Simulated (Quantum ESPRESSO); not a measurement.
# W (Tungsten): vibrational entropy S against temperature, fitted and tested on a withheld row

System: W (Tungsten), 1 W in the cell, space group Im-3m. Cell as run: a = 2.712, b = 2.712, c = 2.712 Å, angles 70.5, 109.5, 70.5°, 1 atoms. From the study “W (Tungsten): from the cell to the phonon bands”.

Method: DFT LDA, scalar-relativistic, plane waves, PseudoDojo norm-conserving pseudopotentials (Quantum ESPRESSO 7.5). Settings shared by all rows: cutoff 77 Ry, 16×16×16 k-mesh, Marzari-Vanderbilt occupations, smearing width 0.02 Ry, 4×4×4 q-mesh, acoustic sum rule “simple”, DOS mesh 20×20×20. These are harmonic frequencies at zero temperature: anharmonic shifts and linewidths and thermal expansion are left out. Spin-orbit coupling is left out, which can matter for the heavy elements here.

Harmonic thermodynamic functions per atom, summed over the density of states scaled to three modes an atom; melting is ignored.

Computed values, one withheld:

```
temperature (K)  vibrational entropy S (J/mol-atom/K)
              0                                  0.00
             50                                  1.99
            100                                  9.58
            200                                 23.15
            300                                 32.48
            400                                 39.37
            500                                 44.81
            600                                     ?
            700                                 53.08
            800                                 56.38
            900                                 59.30
           1000                                 61.92
```

Q: Fit the rows given and predict the vibrational entropy S at temperature = 600 K.

**Law.** At high temperature the harmonic entropy is S = 3R [ln(T/θ₀) + 1] + b/T², with kθ₀ the geometric mean of ħω, so S − 3R ln T is a straight line in 1/T² (3R = 24.943 J/(mol K), T in K). Only rows from 300 K up are used. In symbols, S − 3R ln T = c0 + c1 (10⁴/T²), with vibrational entropy S in J/mol-atom/K.

**Fit.** Least squares on 7 rows: the means are 0.0388556 for 10⁴/T² and -110.216 for S − 3R ln T; the sums about the means are Sxx = 0.00819644 and Sxy = 0.0482811. So c1 = Sxy/Sxx = 5.8905 and c0 = -110.216 − c1 × 0.0388556 = -110.445.

```
temperature (K)    10⁴/T²  S − 3R ln T  computed     fit  computed − fit
            300   0.11111    -109.7917     32.48  32.481          -0.001
            400    0.0625    -110.0775     39.37  39.371          -0.001
            500      0.04    -110.2035     44.81  44.804           0.006
            700  0.020408    -110.3262     53.08  53.081          -0.001
            800  0.015625    -110.3569     56.38  56.384          -0.004
            900  0.012346    -110.3749     59.30  59.303          -0.003
           1000      0.01    -110.3829     61.92  61.917           0.003
```

The intercept is 3R (1 − ln θ₀), so θ₀ = exp(1 − c0/3R) = 228 K, or 158 cm⁻¹.

**Prediction.** At temperature = 600 K, 10⁴/T² = 0.027778, the fit gives S − 3R ln T = -110.2814, so the law predicts 49.280 J/mol-atom/K. The computed value is 49.28 J/mol-atom/K, within one unit of its last digit of the prediction. The row lies between fitted rows, so this is an interpolation.

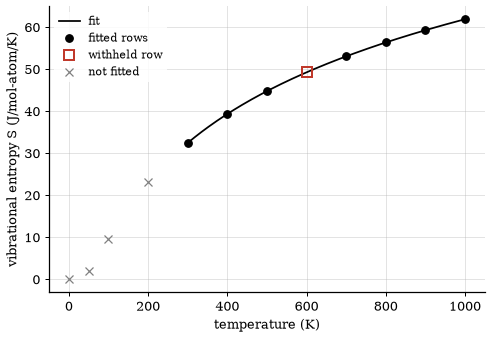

The rows, the fitted law and the withheld row.

Wall times in the study that this comes from, which may hold more runs than are used here (LDA, W, 1 atom, k-mesh 16×16×16, cutoff 77 Ry), on shared hosts:

| program | run | q-mesh | hardware | wall time |
| --- | --- | --- | --- | --- |
| Quantum ESPRESSO's pw.x | SCF | – | 4 MPI ranks of Arm Neoverse V1 | 8.7 s |
| Quantum ESPRESSO's ph.x | phonons by linear response | 4×4×4 | 4 MPI ranks of Arm Neoverse V1 | 47 min |
| Quantum ESPRESSO's matdyn.x | phonon density of states | 4×4×4 | 1 thread of Arm Neoverse V1 | 4.2 s |

Each time is that of one step. Some steps read the files of earlier runs, which need not all be listed here.

[Host names and launcher messages were left out of these logs when they were recorded.]

[Logs are printed without paths, hosts, clocks, repeated set-up lines and the standing remarks that a program may print on its own settings, such as how far it seeks lower states.]

[Hosts, paths, dates, database ids (printed as entryN), source tags and the programs' standing remarks are cut or masked in the printed files.]
